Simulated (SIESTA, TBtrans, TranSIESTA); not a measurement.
# Transport through point contact of two Pt(111) tips, apexes (Pt and Pt) 2.81 Å apart as built, 3 x 3 cell (relaxed at zero bias, lead layers held)

The experiment to be met: the conductance histogram of clean platinum break junctions at 4.2 K has a large peak at 1.4 to 1.8 G0, from contacts of one atom (Measurement of the conductance of a hydrogen molecule (2002), arXiv cond-mat/0208407). Aim: how much does the transmission of point contact of two Pt(111) tips, apexes (Pt and Pt) 2.81 Å apart as built, 3 x 3 cell (relaxed at zero bias, lead layers held) hang on the level of theory, and what does each level cost? The current runs along the third cell vector; the first and last atoms are layers of the leads.

Main program and level: SIESTA 5.4.2, TBtrans 5.4.2 and TranSIESTA 5.4.2; PBE, numerical atomic orbitals (SZP), PseudoDojo norm-conserving files converted to PSML; other levels are named step by step, in the first sound run; inputs show where later runs differ.

**1. The starting structure**

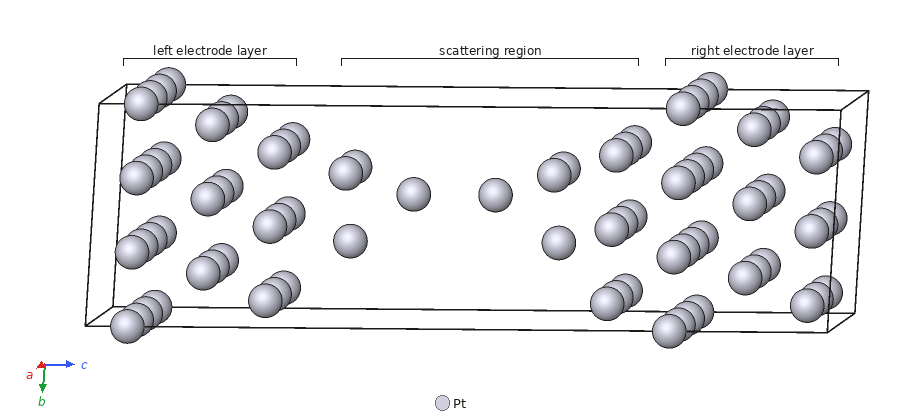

The cell as given, from the side, with the c axis across the page (platinum light grey). Some periodic images of atoms are drawn too.

The cell holds 71 atoms: 71 Pt. Cell: a = 8.422 Å, b = 8.422 Å, c = 25.502 Å, α = 90.0°, β = 90.0°, γ = 60.0°. Regions: left electrode layer, 27 atoms (27 Pt); scattering region, 17 atoms (17 Pt); right electrode layer, 27 atoms (27 Pt). The structure's axis is c.

**2. Relaxing the channel**

Contact distances set the coupling to the leads, so they are relaxed before any transport step; the lead layers are held so that they stay copies of the electrode cell.

Input file RELAX.fdf:

```
SystemLabel RELAX
NumberOfAtoms 71
NumberOfSpecies 1
%block ChemicalSpeciesLabel
  1 78 Pt
%endblock ChemicalSpeciesLabel
LatticeConstant 1.0 Ang
%block LatticeVectors
  8.421642 0.000000 0.000000
  4.210821 7.293356 0.000000
  0.000000 0.000000 25.501598
%endblock LatticeVectors
AtomicCoordinatesFormat Ang
%block AtomicCoordinatesAndAtomicSpecies
  0.000000 0.000000 1.146040 1
  1.403607 2.431119 1.146040 1
  2.807214 4.862237 1.146040 1
  2.807214 0.000000 1.146040 1
  4.210821 2.431119 1.146040 1
  5.614428 4.862237 1.146040 1
  5.614428 0.000000 1.146040 1
  7.018035 2.431119 1.146040 1
  8.421642 4.862237 1.146040 1
  1.403607 0.810373 3.438121 1
  2.807214 3.241491 3.438121 1
  4.210821 5.672610 3.438121 1
  4.210821 0.810373 3.438121 1
  5.614428 3.241491 3.438121 1
  7.018035 5.672610 3.438121 1
  7.018035 0.810373 3.438121 1
  8.421642 3.241491 3.438121 1
  9.825249 5.672610 3.438121 1
  2.807214 1.620746 5.730201 1
  4.210821 4.051864 5.730201 1
  5.614428 6.482983 5.730201 1
  5.614428 1.620746 5.730201 1
  7.018035 4.051864 5.730201 1
  8.421642 6.482983 5.730201 1
  8.421642 1.620746 5.730201 1
  9.825249 4.051864 5.730201 1
  11.228856 6.482983 5.730201 1
  4.210821 2.431119 8.022282 1
  5.614428 4.862237 8.022282 1
  7.018035 2.431119 8.022282 1
  5.614428 3.241491 10.199759 1
  5.614428 3.241491 13.009759 1
  4.210821 2.431119 15.187235 1
  5.614428 4.862237 15.187235 1
  7.018035 2.431119 15.187235 1
  2.807214 1.620746 17.479316 1
  4.210821 4.051864 17.479316 1
  5.614428 6.482983 17.479316 1
  5.614428 1.620746 17.479316 1
  7.018035 4.051864 17.479316 1
  8.421642 6.482983 17.479316 1
  8.421642 1.620746 17.479316 1
  9.825249 4.051864 17.479316 1
  11.228856 6.482983 17.479316 1
  0.000000 0.000000 19.771396 1
  1.403607 2.431119 19.771396 1
  2.807214 4.862237 19.771396 1
  2.807214 0.000000 19.771396 1
  4.210821 2.431119 19.771396 1
  5.614428 4.862237 19.771396 1
  5.614428 0.000000 19.771396 1
  7.018035 2.431119 19.771396 1
  8.421642 4.862237 19.771396 1
  1.403607 0.810373 22.063477 1
  2.807214 3.241491 22.063477 1
  4.210821 5.672610 22.063477 1
  4.210821 0.810373 22.063477 1
  5.614428 3.241491 22.063477 1
  7.018035 5.672610 22.063477 1
  7.018035 0.810373 22.063477 1
  8.421642 3.241491 22.063477 1
  9.825249 5.672610 22.063477 1
  2.807214 1.620746 24.355557 1
  4.210821 4.051864 24.355557 1
  5.614428 6.482983 24.355557 1
  5.614428 1.620746 24.355557 1
  7.018035 4.051864 24.355557 1
  8.421642 6.482983 24.355557 1
  8.421642 1.620746 24.355557 1
  9.825249 4.051864 24.355557 1
  11.228856 6.482983 24.355557 1
%endblock AtomicCoordinatesAndAtomicSpecies
XC.Functional GGA
XC.Authors PBE
PAO.BasisSize SZP
PAO.EnergyShift 0.01 Ry
PAO.SplitNorm 0.15
Mesh.Cutoff 300 Ry
ElectronicTemperature 800 K
Spin non-polarized
MaxSCFIterations 70
SCF.MustConverge true
SCF.DM.Tolerance 0.0002
SCF.H.Tolerance 0.002 eV
SCF.Mixer.Method Pulay
SCF.Mixer.Weight 0.05
SCF.Mixer.History 10
WriteMullikenPop 1
%block kgrid.MonkhorstPack
  4 0 0 0.0
  0 4 0 0.0
  0 0 2 0.0
%endblock kgrid.MonkhorstPack
MD.TypeOfRun Broyden
MD.Steps 30
MD.MaxForceTol 0.05 eV/Ang
MD.MaxDispl 0.15 Ang
Geometry.Must.Converge false
WriteForces true
WriteMDXmol true
%block Geometry.Constraints
  atom [1 -- 27]
  atom [36 -- 71]
%endblock Geometry.Constraints
```

Command:

```bash
OMP_NUM_THREADS=1 mpirun -n 8 siesta RELAX.fdf > relax.out
```

What it wrote:

```text
[set-up: chosen lines alone; mixer, timer, moment and ruler lines and repeats of a warning are left out throughout]
                           *  WELCOME TO SIESTA  *
reinit: Reading from file RELAX.fdf
reinit: System Label: RELAX
Semicore shell(s) with  8 electrons included in the valence for Pt
%block PAO.Basis                 # Define Basis set
# WARNING: This information might be incomplete!
Pt                    5                    # Species label, number of l-shells
 n=5   0   1                         # n, l, Nzeta
   2.496
   1.000
 n=6   0   1                         # n, l, Nzeta
   6.393
   1.000
 n=5   1   1                         # n, l, Nzeta
   2.949
   1.000
 n=6   1   1                         # n, l, Nzeta
   6.393
   1.000
 n=5   2   1                         # n, l, Nzeta
   4.859
   1.000
%endblock PAO.Basis
siesta: System type = bulk
initatomlists: Number of atoms, orbitals, and projectors:     71   923  2272
redata: Spin configuration                          = none
redata: Mesh Cutoff                                 =   300.0000 Ry
redata: Max. number of SCF Iter                     =       70
Total number of electrons:  1278.000000
siesta: k-grid: Number of k-points = 23
  [ 1 -- 27 ]
  [ 36 -- 71 ]
                        Begin Broyden opt. move =      0
Attempting to read DM from file... Failed...
InitMesh: MESH = 80 x 80 x 270 = 1728000
InitMesh: Mesh cutoff (required, used) =   300.000   309.810 Ry
[...]
iscf     Eharris(eV)        E_KS(eV)     FreeEng(eV)     dDmax    Ef(eV) dHmax(eV)
   scf:    1  -248799.725333  -251041.278376  -251042.917546  0.683096  0.260972 96.508281
   scf:    2  -196830.678568  -236273.696431  -236274.424430  1.836939 -0.148473407.122527
   scf:    3  -251722.004163  -252009.753459  -252011.674710  1.785579 -0.406361 23.425192
   scf:    4  -251916.127264  -251965.588963  -251967.479853  0.024931 -0.372240 28.112446
   scf:    5  -251918.490819  -251963.467664  -251965.372599  0.061160 -0.466767 41.754782
   scf:    6  -251664.765309  -252039.344764  -252041.329371  0.523547 -1.359848 27.253356
   scf:    7  -250677.443693  -251643.717941  -251645.580787  0.585781 -1.828127 75.039296
   scf:    8  -252190.704393  -252170.671730  -252172.820119  0.193541 -2.202154  6.735607
   scf:    9  -252153.177419  -252169.040021  -252171.201661  0.090472 -2.555875 14.800456
   scf:   10  -252168.105210  -252181.175860  -252183.357933  0.207020 -2.852497  6.643557
   scf:   11  -252152.868226  -252177.293298  -252179.467830  0.044567 -2.878170  8.655277
   scf:   12  -252153.074068  -252179.596512  -252181.787577  0.043642 -2.928624  8.263662
[... 124 or more further cycles, with the geometry moves between them ...]
   scf:    4  -252186.230522  -252185.294609  -252187.576902  0.027633 -2.966529  5.200949
   scf:    5  -252187.720561  -252186.775954  -252189.059133  0.015180 -2.967575  2.752335
   scf:    6  -252187.750413  -252187.399183  -252189.682232  0.009987 -2.968836  1.173863
   scf:    7  -252187.459388  -252187.511931  -252189.794622  0.008741 -2.969532  0.209005
   scf:    8  -252187.436649  -252187.496077  -252189.778972  0.004399 -2.968613  0.476175
   scf:    9  -252187.519943  -252187.509870  -252189.792750  0.001679 -2.968246  0.278376
   scf:   10  -252187.513242  -252187.516330  -252189.799307  0.003209 -2.967334  0.054609
   scf:   11  -252187.515382  -252187.516311  -252189.799399  0.000762 -2.966974  0.048793
   scf:   12  -252187.515043  -252187.516183  -252189.799282  0.000896 -2.966877  0.060792
   scf:   13  -252187.516443  -252187.516488  -252189.799602  0.000419 -2.966912  0.005440
   scf:   14  -252187.516466  -252187.516477  -252189.799606  0.000191 -2.966940  0.002363
   scf:   15  -252187.516467  -252187.516472  -252189.799607  0.000105 -2.966953  0.001055
SCF Convergence by DM+H criterion
max |DM_out - DM_in|         :     0.0001050477
max |H_out - H_in|      (eV) :     0.0010546725
SCF cycle converged after 15 iterations
[...]
siesta: E_KS(eV) =          -252187.5165
[...]
Max    0.018410    constrained
[...]
outcoor: Relaxed atomic coordinates (Ang):
[...]
siesta: Final energy (eV):
siesta:  Band Struct. =  -42408.539189
siesta:       Kinetic =   71769.482037
siesta:       Hartree =  424802.619456
siesta:         Edftu =       0.000000
siesta:       Eso     =       0.000000
siesta:    Ext. field =       0.000000
siesta:         Exch. =  -43058.878791
siesta:         Corr. =   -2772.563940
siesta:     Bulk bias =       0.000000
siesta:   Exch.-corr. =  -45831.442731
siesta:  Ion-electron = -930956.993328
siesta:       Ion-ion =  228028.818094
siesta:       Ekinion =       0.000000
siesta: D3 dispersion =       0.000000
siesta:         Total = -252187.516472
siesta:         Fermi =      -2.966953
[...]
WARNING: BASIS_ENTHALPY and BASIS_HARRIS_ENTHALPY files are deprecated. They will be removed in future releases.
[...]
Job completed
Job completed
```

The job ended after 87 min (8 MPI ranks of Arm Neoverse V1, shared host; peak memory 2 GiB).

Step by step:

| step | energy less that of the first step (eV) |
| --- | --- |
| 1 | 0.0000 |
| 3 | -0.4352 |
| 4 | -0.4509 |
| 6 | -0.3836 |
| 8 | -0.4070 |
| 9 | -0.3774 |
| 11 | -0.4907 |
| 13 | -0.4928 |
| 14 | -0.4920 |
| 16 | -0.4922 |

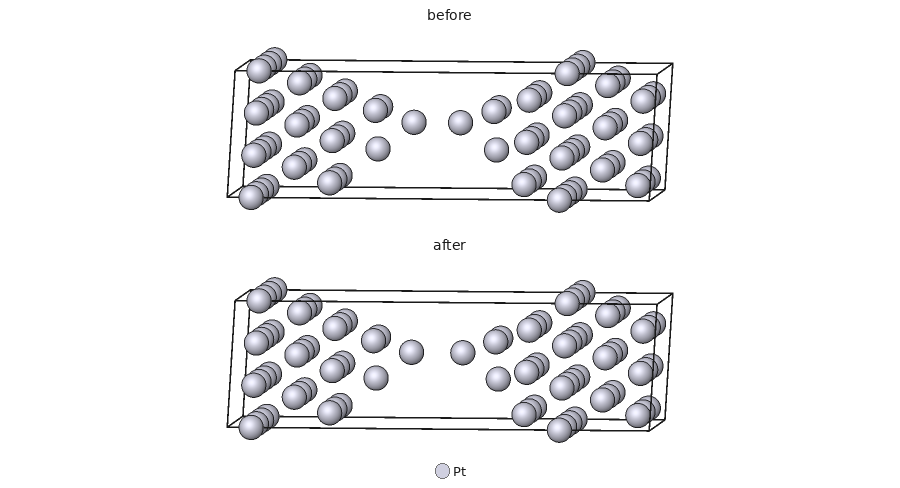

The structure before and after the relaxation, drawn at the same scale.

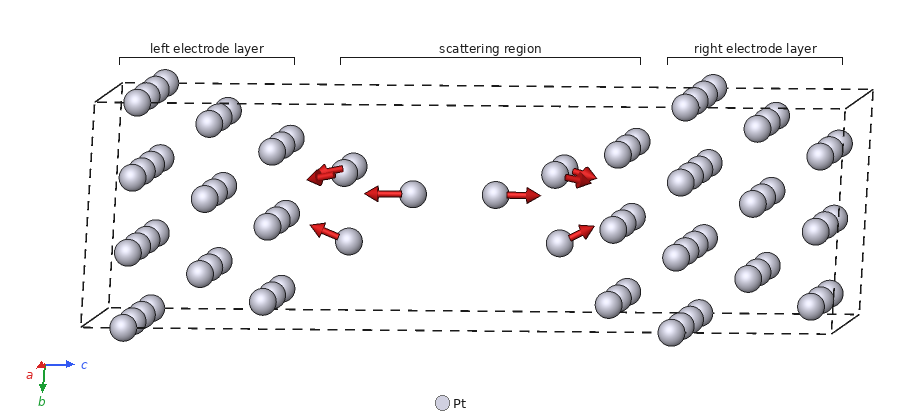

Displacements in the relaxation, exaggerated; the longest in the cell stands for 0.15 Å. Some periodic images of atoms are drawn too.

The atoms that moved most (Å):

| atom | dx | dy | dz | length |
| --- | --- | --- | --- | --- |
| Pt31 | -0.001 | 0.000 | -0.153 | 0.153 |
| Pt32 | 0.002 | 0.001 | 0.139 | 0.139 |
| Pt30 | -0.042 | 0.025 | -0.117 | 0.127 |
| Pt29 | 0.001 | -0.049 | -0.117 | 0.127 |
| Pt28 | 0.039 | 0.022 | -0.118 | 0.126 |
| Pt35 | -0.044 | 0.027 | 0.102 | 0.114 |
| Pt34 | 0.001 | -0.051 | 0.102 | 0.114 |
| Pt33 | 0.044 | 0.025 | 0.099 | 0.111 |

This step gave:

| Item | Value |
| --- | --- |
| free energy | -252189.7996 eV |
| Fermi energy | -2.967 eV |
| orbitals | 923 |
| largest force component on a free atom | 0.01841 eV/Å |
| geometry steps | 17 |

The path lists 10 of the run's 17 geometries, picked evenly, with step numbers rebuilt afterwards that can be off by one. From the first geometry to the last the energy changes by -0.492 eV.

**3. Bulk run of the lead**

This step: PBE, numerical atomic orbitals (SZP), PseudoDojo norm-conserving files converted to PSML; periodic bulk run (SIESTA 5.4.2).

System of this step: principal layer of the lead. The cell holds 27 atoms: 27 Pt. Cell: a = 8.422 Å, b = 8.422 Å, c = 6.876 Å, α = 90.0°, β = 90.0°, γ = 60.0°. The structure's axis is c.

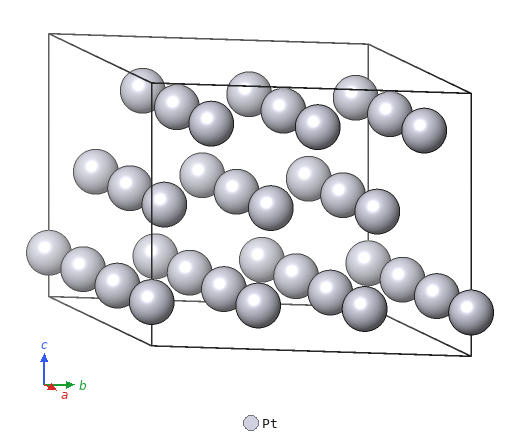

The cell of this step (platinum light grey). Some periodic images of atoms are drawn too.

First the electrode alone: a periodic run of one principal layer, saved for the self-energies. Its Fermi level is the reference for all that follows.

Input file ELEC.fdf:

```
SystemLabel ELEC
NumberOfAtoms 27
NumberOfSpecies 1
%block ChemicalSpeciesLabel
  1 78 Pt
%endblock ChemicalSpeciesLabel
LatticeConstant 1.0 Ang
%block LatticeVectors
  8.421642 0.000000 0.000000
  4.210821 7.293356 0.000000
  0.000000 0.000000 6.876242
%endblock LatticeVectors
AtomicCoordinatesFormat Ang
%block AtomicCoordinatesAndAtomicSpecies
  0.000000 0.000000 1.146040 1
  1.403607 2.431119 1.146040 1
  2.807214 4.862237 1.146040 1
  2.807214 0.000000 1.146040 1
  4.210821 2.431119 1.146040 1
  5.614428 4.862237 1.146040 1
  5.614428 0.000000 1.146040 1
  7.018035 2.431119 1.146040 1
  8.421642 4.862237 1.146040 1
  1.403607 0.810373 3.438121 1
  2.807214 3.241491 3.438121 1
  4.210821 5.672610 3.438121 1
  4.210821 0.810373 3.438121 1
  5.614428 3.241491 3.438121 1
  7.018035 5.672610 3.438121 1
  7.018035 0.810373 3.438121 1
  8.421642 3.241491 3.438121 1
  9.825249 5.672610 3.438121 1
  2.807214 1.620746 5.730201 1
  4.210821 4.051864 5.730201 1
  5.614428 6.482983 5.730201 1
  5.614428 1.620746 5.730201 1
  7.018035 4.051864 5.730201 1
  8.421642 6.482983 5.730201 1
  8.421642 1.620746 5.730201 1
  9.825249 4.051864 5.730201 1
  11.228856 6.482983 5.730201 1
%endblock AtomicCoordinatesAndAtomicSpecies
XC.Functional GGA
XC.Authors PBE
PAO.BasisSize SZP
PAO.EnergyShift 0.01 Ry
PAO.SplitNorm 0.15
Mesh.Cutoff 300 Ry
ElectronicTemperature 300 K
Spin non-polarized
MaxSCFIterations 200
SCF.MustConverge true
SCF.DM.Tolerance 0.0001
SCF.H.Tolerance 0.001 eV
SCF.Mixer.Method Pulay
SCF.Mixer.Weight 0.05
SCF.Mixer.History 10
WriteMullikenPop 1
%block kgrid.MonkhorstPack
  4 0 0 0.0
  0 4 0 0.0
  0 0 14 0.0
%endblock kgrid.MonkhorstPack
Diag.ParallelOverK true
TS.HS.Save true
TS.DE.Save true
```

Command:

```bash
OMP_NUM_THREADS=1 mpirun -n 8 siesta ELEC.fdf > periodic.lead.out
```

What it wrote:

```text
[set-up: chosen lines alone; mixer, timer, moment and ruler lines and repeats of a warning are left out throughout]
                           *  WELCOME TO SIESTA  *
reinit: Reading from file ELEC.fdf
reinit: System Label: ELEC
Semicore shell(s) with  8 electrons included in the valence for Pt
%block PAO.Basis                 # Define Basis set
# WARNING: This information might be incomplete!
Pt                    5                    # Species label, number of l-shells
 n=5   0   1                         # n, l, Nzeta
   2.496
   1.000
 n=6   0   1                         # n, l, Nzeta
   6.393
   1.000
 n=5   1   1                         # n, l, Nzeta
   2.949
   1.000
 n=6   1   1                         # n, l, Nzeta
   6.393
   1.000
 n=5   2   1                         # n, l, Nzeta
   4.859
   1.000
%endblock PAO.Basis
siesta: System type = bulk
initatomlists: Number of atoms, orbitals, and projectors:     27   351   864
redata: Spin configuration                          = none
redata: Mesh Cutoff                                 =   300.0000 Ry
redata: Max. number of SCF Iter                     =      200
Total number of electrons:   486.000000
siesta: k-grid: Number of k-points = 124
Attempting to read DM from file... Failed...
InitMesh: MESH = 80 x 80 x 72 = 460800
InitMesh: Mesh cutoff (required, used) =   300.000   303.015 Ry
[...]
iscf     Eharris(eV)        E_KS(eV)     FreeEng(eV)     dDmax    Ef(eV) dHmax(eV)
   scf:    1   -95847.250513   -95884.187474   -95884.294668  0.682779  0.491974  7.731601
   scf:    2   -95892.651074   -95888.452226   -95888.560196  0.016377  0.281401  7.122550
   scf:    3   -95926.627249   -95912.641841   -95912.770534  0.147823 -2.203333  0.174593
   scf:    4   -95912.542593   -95912.625992   -95912.753660  0.010540 -2.019151  0.386237
   scf:    5   -95912.710858   -95912.673244   -95912.801520  0.005501 -2.117730  0.116549
   scf:    6   -95912.681355   -95912.677812   -95912.806251  0.001598 -2.146819  0.033650
   scf:    7   -95912.677217   -95912.677526   -95912.805951  0.000425 -2.143097  0.043809
   scf:    8   -95912.678574   -95912.678174   -95912.806699  0.001160 -2.157025  0.007678
   scf:    9   -95912.677921   -95912.678071   -95912.806550  0.000657 -2.151346  0.020659
   scf:   10   -95912.678209   -95912.678143   -95912.806637  0.000178 -2.153508  0.014966
   scf:   11   -95912.678147   -95912.678145   -95912.806638  0.000019 -2.153530  0.014880
   scf:   12   -95912.678240   -95912.678211   -95912.806732  0.000264 -2.159129  0.000066
   scf:   13   -95912.678211   -95912.678211   -95912.806732  0.000004 -2.159081  0.000081
SCF Convergence by DM+H criterion
max |DM_out - DM_in|         :     0.0000039556
max |H_out - H_in|      (eV) :     0.0000805281
SCF cycle converged after 13 iterations
[...]
siesta: E_KS(eV) =           -95912.6782
[...]
Max    0.015251    constrained
[...]
siesta: Final energy (eV):
siesta:  Band Struct. =  -15826.582616
siesta:       Kinetic =   27271.343775
siesta:       Hartree =   14297.317795
siesta:         Edftu =       0.000000
siesta:       Eso     =       0.000000
siesta:    Ext. field =       0.000000
siesta:         Exch. =  -16374.890712
siesta:         Corr. =   -1059.540729
siesta:     Bulk bias =       0.000000
siesta:   Exch.-corr. =  -17434.431442
siesta:  Ion-electron =  -59200.002669
siesta:       Ion-ion =  -60846.905670
siesta:       Ekinion =       0.000000
siesta: D3 dispersion =       0.000000
siesta:         Total =  -95912.678211
siesta:         Fermi =      -2.159081
[...]
WARNING: BASIS_ENTHALPY and BASIS_HARRIS_ENTHALPY files are deprecated. They will be removed in future releases.
[...]
Mulliken Atomic Populations:
Atom #   charge [q] valence [e]  Species
     1     0.000065   17.999935  Pt
     2    -0.000026   18.000026  Pt
     3    -0.000026   18.000026  Pt
     4    -0.000026   18.000026  Pt
     5     0.000050   17.999950  Pt
     6    -0.000026   18.000026  Pt
     7    -0.000026   18.000026  Pt
     8    -0.000026   18.000026  Pt
     9     0.000050   17.999950  Pt
    10     0.000004   17.999996  Pt
    11    -0.000007   18.000007  Pt
    12     0.000005   17.999995  Pt
    13    -0.000006   18.000006  Pt
    14    -0.000007   18.000007  Pt
    15     0.000001   17.999999  Pt
    16     0.000004   17.999996  Pt
    17     0.000001   17.999999  Pt
    18     0.000001   17.999999  Pt
    19     0.000001   17.999999  Pt
    20     0.000001   17.999999  Pt
    21     0.000005   17.999995  Pt
    22     0.000001   17.999999  Pt
    23    -0.000007   18.000007  Pt
    24    -0.000006   18.000006  Pt
    25     0.000004   17.999996  Pt
    26    -0.000007   18.000007  Pt
    27     0.000005   17.999995  Pt
--------------------
 Total    -0.000000
[...]
Job completed
Job completed
```

Elapsed: 47 s, on 8 MPI ranks; peak memory 1.6 GiB.

This step gave:

```
free energy                                    : -95912.8067 eV
Fermi energy                                   : -2.159 eV
orbitals                                       : 351
largest coupling past the next principal layer : 0 eV
```

SIESTA lists orbital radii in bohr. The longest on the lead's atoms, 6.39 bohr, is 3.38 Å, so two such orbitals overlap up to 6.77 Å; the nearest atoms of layers two apart are 9.31 Å apart. The projectors of the pseudopotentials let the Hamiltonian reach a little farther than the overlap.

The open system couples each principal layer to its neighbours alone. The stored Hamiltonian has no element past the next layer.

(Part 1 of 4 ends here.)

[Logs are printed without paths, hosts, clocks, repeated set-up lines and the standing remarks that a program may print on its own settings, such as how far it seeks lower states.]

[Hosts, paths, dates, database ids (printed as entryN), source tags and the programs' standing remarks are cut or masked in the printed files.]

[The hand estimate by Mott's formula is printed only where it lies within 25 % of the full integral.]
